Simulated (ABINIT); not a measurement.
**Ag (Silver): phonons and their coupling to the electrons**

Wanted: the coupling constant λ of Ag (Silver) at ambient pressure.

Calculated with ABINIT 10.8.3; DFT PBE, scalar-relativistic, plane waves, PseudoDojo norm-conserving pseudopotentials.

## 1. The structure

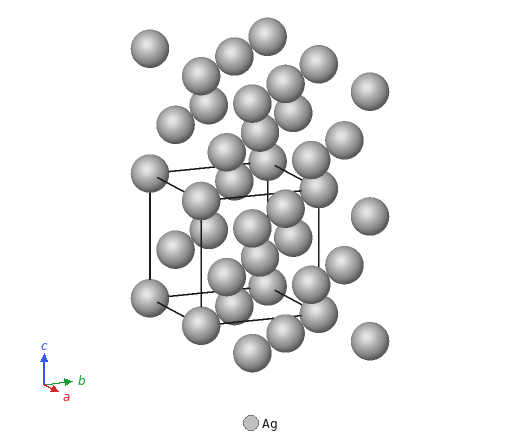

The starting structure, seen slightly off an axis (silver light grey). 2×1×2 cells are drawn. This picture shows the conventional cell, with its axes. Some periodic images of atoms are drawn too.

## 2. A first look

A first run with smearing and empty bands tells whether the crystal has a gap, which decides between fixed occupations and smearing later on.

Contents of probe.abi:

```
# ground state
tolvrs 1.0d-08
prtden 1
prtwf 1

# basis, mesh and filling
ecut 37.0
ngkpt 8 8 8
nshiftk 1
shiftk 0.0 0.0 0.0
istwfk *1
occopt 7
tsmear 0.005
nband 16
nstep 100
diemac 9.0
prtebands 0
prtgsr 0

# cell and atoms
acell 3*1.0 Angstrom
rprim 
    0.0 2.04275 2.04275
    2.04275 0.0 2.04275
    2.04275 2.04275 0.0
ntypat 1
znucl 47
natom 1
typat 1
xred 
    0.0 0.0 0.0
pp_dirpath "./pseudo"
pseudos "Ag.upf"
```

Started as:

```bash
> OMP_NUM_THREADS=1 mpirun -n 16 abinit probe.abi > probe.log
```

Numbers of over 12 decimals in the logs are rounded to 6 here.

probe.abo, the main output file:

```text
[banners, grids, parts of the stress and lines that vanish by symmetry left out]
- input  file    -> probe.abi
- output file    -> probe.abo
- root for input  files -> probei
[...]
Symmetries : space group Fm -3 m (#225); Bravais cF (face-center cubic)
[...]
mpw =        1254          nfft =       27000          nkpt =          29
[...]
== DATASET  1 ==================================================================
[...]
-    --> not optimal distribution: autoparal keyword recommended in input file <--
[...]
cutoff_energies: {ecut:  37.0, pawecutdg:  -1.0, }
[...]
ETOT  1  -154.96777303303    -1.550E+02 1.262E-01 5.361E+01
 ETOT  2  -154.99262485569    -2.485E-02 4.772E-03 7.506E+01
 ETOT  3  -155.01717048844    -2.455E-02 9.693E-04 1.740E-02
 ETOT  4  -155.01717709231    -6.604E-06 1.474E-03 4.883E-04
 ETOT  5  -155.01717718852    -9.621E-08 4.415E-04 1.386E-05
 ETOT  6  -155.01717719177    -3.245E-09 3.645E-04 1.417E-07
 ETOT  7  -155.01717719179    -1.941E-11 1.765E-04 1.123E-09
 At SCF step    7       vres2   =  1.12E-09 < tolvrs=  1.00E-08 =>converged.
[...]
sigma(1 1)= -1.14510440E-04  sigma(3 2)=  0.00000000E+00
  sigma(2 2)= -1.14510440E-04  sigma(3 1)=  0.00000000E+00
  sigma(3 3)= -1.14510440E-04  sigma(2 1)=  0.00000000E+00
[...]
convergence: {deltae: -1.941E-11, res2:  1.123E-09, residm:  1.765E-04, diffor: null, }
etotal    :  -1.55017177E+02
[...]
sigma(1 1)= -1.14510440E-04  sigma(3 2)=  0.00000000E+00
  sigma(2 2)= -1.14510440E-04  sigma(3 1)=  0.00000000E+00
  sigma(3 3)= -1.14510440E-04  sigma(2 1)=  0.00000000E+00
[...]
- sigma(1 1)= -3.36901346E+00  sigma(3 2)=  0.00000000E+00
- sigma(2 2)= -3.36901346E+00  sigma(3 1)=  0.00000000E+00
- sigma(3 3)= -3.36901346E+00  sigma(2 1)=  0.00000000E+00
[...]
fcart     -0.0000000000E+00 -0.0000000000E+00 -0.0000000000E+00
           strten     -1.1451044009E-04 -1.1451044009E-04 -1.1451044009E-04
================================================================================

[key lines of the parts left out:]
pressure_GPa:   3.3690E+00
```

Wall time 2.3 s (16 MPI ranks of Arm Neoverse V2, shared host).

This step gave:

| Item | Value |
| --- | --- |
| volume per atom | 17.05 Å³ |
| pressure | 3.369 GPa |
| gap on the k-mesh | 0 eV |

No gap opens on this mesh, so smearing is kept; the printed pressure holds the stress of the finite basis too.

## 3. Relaxation

The harmonic expansion needs vanishing forces, and a free crystal bears no stress, so cell and atoms are brought to rest. Stress is more sensitive to the basis than forces are: the last 3 Ha under the cutoff are smoothed with ecutsm, and the cutoff is raised above that of the later runs.

Contents of relax.abi:

```
# relaxation
ionmov 2
optcell 2
dilatmx 1.08
ntime 40
tolmxf 1.0d-05
tolvrs 1.0d-14
prtwf 0
prtden 0
chksymtnons 0

# basis, mesh and filling
ecut 46.0
ecutsm 3.0
ngkpt 12 12 12
nshiftk 1
shiftk 0.0 0.0 0.0
istwfk *1
occopt 7
tsmear 0.01
nband 16
nstep 100
diemac 1000000.0
prtebands 0
prtgsr 0

# cell and atoms
acell 3*1.0 Angstrom
rprim 
    0.0 2.04275 2.04275
    2.04275 0.0 2.04275
    2.04275 2.04275 0.0
ntypat 1
znucl 47
natom 1
typat 1
xred 
    0.0 0.0 0.0
pp_dirpath "./pseudo"
pseudos "Ag.upf"
```

Started as:

```bash
> OMP_NUM_THREADS=1 mpirun -n 16 abinit relax.abi > relax.log
```

relax.abo, the main output file:

```text
[banners, grids, parts of the stress and lines that vanish by symmetry left out]
- input  file    -> relax.abi
- output file    -> relax.abo
- root for input  files -> relaxi
[...]
Symmetries : space group Fm -3 m (#225); Bravais cF (face-center cubic)
[...]
mpw =        2200          nfft =       64000          nkpt =          72
[...]
== DATASET  1 ==================================================================
[...]
cutoff_energies: {ecut:  46.0, pawecutdg:  -1.0, }
[...]
ETOT  1  -154.96331585647    -1.550E+02 1.369E-01 1.220E+02
 ETOT  2  -154.99918218710    -3.587E-02 4.004E-03 1.412E+02
 ETOT  3  -155.01874899400    -1.957E-02 3.049E-03 2.630E-02
 ETOT  4  -155.01875427221    -5.278E-06 3.475E-03 8.752E-04
 ETOT  5  -155.01875432532    -5.311E-08 1.398E-03 1.601E-05
[...]
At SCF step   10       vres2   =  4.73E-16 < tolvrs=  1.00E-14 =>converged.
[...]
sigma(1 1)= -1.64234961E-04  sigma(3 2)=  0.00000000E+00
  sigma(2 2)= -1.64234961E-04  sigma(3 1)=  0.00000000E+00
  sigma(3 3)= -1.64234961E-04  sigma(2 1)=  0.00000000E+00
[...]
convergence: {deltae: -1.705E-12, res2:  4.733E-16, residm:  1.083E-04, diffor: null, }
etotal    :  -1.55018754E+02
[...]
ETOT  1  -155.00605471969    -1.550E+02 4.148E-05 1.047E+02
[...]
At SCF step   10       vres2   =  1.10E-15 < tolvrs=  1.00E-14 =>converged.
[...]
sigma(1 1)= -1.07638117E-04  sigma(3 2)=  0.00000000E+00
  sigma(2 2)= -1.07638117E-04  sigma(3 1)=  0.00000000E+00
  sigma(3 3)= -1.07638117E-04  sigma(2 1)=  0.00000000E+00
[...]
convergence: {deltae:  1.990E-13, res2:  1.096E-15, residm:  5.427E-06, diffor: null, }
etotal    :  -1.55018986E+02
[...]
ETOT  1  -154.96253717942    -1.550E+02 1.894E-05 4.448E+02
[...]
At SCF step   11       vres2   =  7.77E-18 < tolvrs=  1.00E-14 =>converged.
[...]
sigma(1 1)= -8.78082578E-06  sigma(3 2)=  0.00000000E+00
  sigma(2 2)= -8.78082578E-06  sigma(3 1)=  0.00000000E+00
  sigma(3 3)= -8.78082578E-06  sigma(2 1)=  0.00000000E+00
[...]
convergence: {deltae:  7.105E-13, res2:  7.768E-18, residm:  1.020E-06, diffor: null, }
etotal    :  -1.55019181E+02
[...]
ETOT  1  -155.01876738079    -1.550E+02 1.580E-06 3.345E+00
[...]
At SCF step    9       vres2   =  2.24E-16 < tolvrs=  1.00E-14 =>converged.
[...]
sigma(1 1)= -5.53211394E-07  sigma(3 2)=  0.00000000E+00
  sigma(2 2)= -5.53211394E-07  sigma(3 1)=  0.00000000E+00
  sigma(3 3)= -5.53211394E-07  sigma(2 1)=  0.00000000E+00
[...]
convergence: {deltae:  8.384E-12, res2:  2.245E-16, residm:  1.043E-06, diffor: null, }
etotal    :  -1.55019182E+02
[...]
ETOT  1  -155.01918059068    -1.550E+02 1.093E-06 1.504E-02
[...]
ETOT  7  -155.01918245034    -6.310E-12 2.955E-06 8.690E-14
 ETOT  8  -155.01918245033     5.400E-12 2.038E-06 2.157E-16
 At SCF step    8       vres2   =  2.16E-16 < tolvrs=  1.00E-14 =>converged.
[...]
sigma(1 1)= -3.19217026E-09  sigma(3 2)=  0.00000000E+00
  sigma(2 2)= -3.19217027E-09  sigma(3 1)=  0.00000000E+00
  sigma(3 3)= -3.19217028E-09  sigma(2 1)=  0.00000000E+00
[...]
convergence: {deltae:  5.400E-12, res2:  2.157E-16, residm:  2.038E-06, diffor: null, }
etotal    :  -1.55019182E+02
[...]
At Broyd/MD step   5, gradients are converged :
[...]
sigma(1 1)= -3.19217026E-09  sigma(3 2)=  0.00000000E+00
  sigma(2 2)= -3.19217027E-09  sigma(3 1)=  0.00000000E+00
  sigma(3 3)= -3.19217028E-09  sigma(2 1)=  0.00000000E+00
[...]
- sigma(1 1)= -9.39168914E-05  sigma(3 2)=  0.00000000E+00
- sigma(2 2)= -9.39168918E-05  sigma(3 1)=  0.00000000E+00
- sigma(3 3)= -9.39168920E-05  sigma(2 1)=  0.00000000E+00
[...]
fcart     -0.0000000000E+00 -0.0000000000E+00 -0.0000000000E+00
           strten     -3.1921702573E-09 -3.1921702712E-09 -3.1921702781E-09
================================================================================

[key lines of the parts left out:]
pressure_GPa:   9.3917E-05
Total energy (etotal) [Ha]= -1.55019182450333E+02
```

It took 27 s on 16 MPI ranks; 7.2 min of CPU time.

The steps of the relaxation:

| step | energy less that of the first step (eV) | largest force (eV/Å) | volume (Å³) |
| --- | --- | --- | --- |
| 1 | 0.0000 | 0.0000 | 17.05 |
| 2 | -0.0063 | 0.0000 | 17.30 |
| 3 | -0.0116 | 0.0000 | 17.81 |
| 4 | -0.0117 | 0.0000 | 17.86 |
| 5 | -0.0117 | 0.0000 | 17.86 |

| conventional cell, symmetrised | before | after | change |
| --- | --- | --- | --- |
| a (Å) | 4.085 | 4.150 | +1.6 % |
| b (Å) | 4.085 | 4.150 | +1.6 % |
| c (Å) | 4.085 | 4.150 | +1.6 % |
| volume (Å³/atom) | 17.05 | 17.86 | +4.8 % |

Final coordinates:

```xyz
1
Lattice="0.0000 2.0748 2.0748 2.0748 0.0000 2.0748 2.0748 2.0748 0.0000" Properties=species:S:1:pos:R:3 pbc="T T T"
Ag    0.0000    0.0000    0.0000
```

This step gave:

| Property | Result |
| --- | --- |
| volume per atom | 17.86 Å³ |
| pressure | 9.39e-5 GPa |

The volume changes by +4.8 % in this run and stands +4.8 % from the first cell.

## 4. Self-consistent run for the response

The response is built on these wavefunctions, so the potential is converged far more tightly than an energy would need. Smearing stays on, as the first look found no gap above 0.3 eV.

Contents of gs.abi:

```
# ground state
tolvrs 1.0d-16
prtden 1
prtwf 1

# basis, mesh and filling
ecut 37.0
ngkpt 12 12 12
nshiftk 1
shiftk 0.0 0.0 0.0
istwfk *1
occopt 7
tsmear 0.01
nband 16
nstep 100
diemac 1000000.0
prtebands 0
prtgsr 0

# cell and atoms
acell 3*1.0 Angstrom
rprim 
    0.0 2.07476169 2.07476169
    2.07476169 0.0 2.07476169
    2.07476169 2.07476169 0.0
ntypat 1
znucl 47
natom 1
typat 1
xred 
    0.0 0.0 0.0
pp_dirpath "./pseudo"
pseudos "Ag.upf"
```

Started as:

```bash
> OMP_NUM_THREADS=1 mpirun -n 16 abinit gs.abi > gs.log
```

gs.abo, the main output file:

```text
[banners, grids, parts of the stress and lines that vanish by symmetry left out]
- input  file    -> gs.abi
- output file    -> gs.abo
- root for input  files -> gsi
[...]
Symmetries : space group Fm -3 m (#225); Bravais cF (face-center cubic)
[...]
mpw =        1316          nfft =       32768          nkpt =          72
[...]
== DATASET  1 ==================================================================
[...]
cutoff_energies: {ecut:  37.0, pawecutdg:  -1.0, }
[...]
ETOT  1  -154.96738844711    -1.550E+02 1.005E-01 5.833E+01
 ETOT  2  -154.99950931422    -3.212E-02 3.546E-03 6.847E+01
 ETOT  3  -155.01865742557    -1.915E-02 1.705E-03 1.340E-02
 ETOT  4  -155.01866172679    -4.301E-06 9.738E-04 4.681E-04
 ETOT  5  -155.01866177379    -4.700E-08 5.915E-04 8.486E-06
[...]
ETOT 10  -155.01866177445     9.379E-13 6.540E-05 6.974E-16
 ETOT 11  -155.01866177445     1.450E-12 1.597E-05 8.290E-20
 At SCF step   11       vres2   =  8.29E-20 < tolvrs=  1.00E-16 =>converged.
[...]
sigma(1 1)=  6.17986515E-05  sigma(3 2)=  0.00000000E+00
  sigma(2 2)=  6.17986515E-05  sigma(3 1)=  0.00000000E+00
  sigma(3 3)=  6.17986515E-05  sigma(2 1)=  0.00000000E+00
[...]
convergence: {deltae:  1.450E-12, res2:  8.290E-20, residm:  1.597E-05, diffor: null, }
etotal    :  -1.55018662E+02
[...]
sigma(1 1)=  6.17986515E-05  sigma(3 2)=  0.00000000E+00
  sigma(2 2)=  6.17986515E-05  sigma(3 1)=  0.00000000E+00
  sigma(3 3)=  6.17986515E-05  sigma(2 1)=  0.00000000E+00
[...]
- sigma(1 1)=  1.81817910E+00  sigma(3 2)=  0.00000000E+00
- sigma(2 2)=  1.81817910E+00  sigma(3 1)=  0.00000000E+00
- sigma(3 3)=  1.81817910E+00  sigma(2 1)=  0.00000000E+00
[...]
fcart     -0.0000000000E+00 -0.0000000000E+00 -0.0000000000E+00
           strten      6.1798651542E-05  6.1798651542E-05  6.1798651542E-05
================================================================================

[key lines of the parts left out:]
pressure_GPa:  -1.8182E+00
```

Elapsed: 3.8 s, on 16 MPI ranks.

Numbers from this step:

* pressure: -1.818 GPa

The cell stands at -1.8 GPa: the relaxation ran with a smoothed and higher cutoff, and the difference is a stress of the finite basis.

[end of part 1 of 5]

[Host names and launcher messages were left out of these logs when they were recorded.]

[Logs are printed without paths, hosts, clocks, repeated set-up lines and the standing remarks that a program may print on its own settings, such as how far it seeks lower states.]

[Hosts, paths, dates, database ids (printed as entryN), source tags and the programs' standing remarks are cut or masked in the printed files.]
